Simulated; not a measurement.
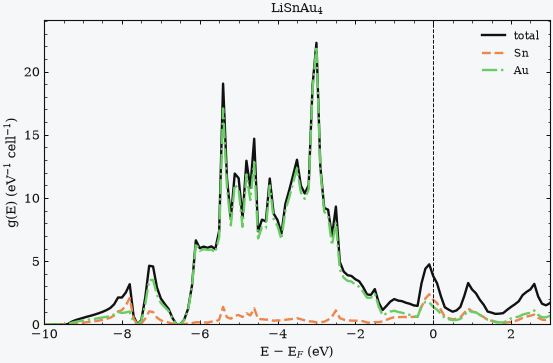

Density of states. Energies are counted from the Fermi level. The partial curves are projected on Löwdin-orthogonalised atomic shells; they sum to less than the total at higher energies, where shells without a projector contribute.

Structure: LiSnAu4, space group F-43m, 6 atoms in the cell.

Method: DFT PBE, scalar-relativistic, plane waves, PAW, no spin polarisation, 8×8×8 k mesh, 420 eV cutoff, Gaussian smearing of 0.1 eV.

Metal or insulator, and how many states lie at the Fermi level?

Answer. It is a metal. The density of states at the Fermi level isn't well fixed here: it changes fast, and within 0.3 eV it runs from 1.4 to 4.8 per eV and cell.

The structure is an invented one, so it need not be a known or stable phase. Spin-orbit coupling is left out, which matters for Au.

Cost: the PBE single point behind this (6 atoms in its input) needed 76 s on one thread of Intel Xeon Platinum 8488C (Sapphire Rapids), with a peak memory of 0.71 GiB. The host was shared with other jobs. The program was a development build.
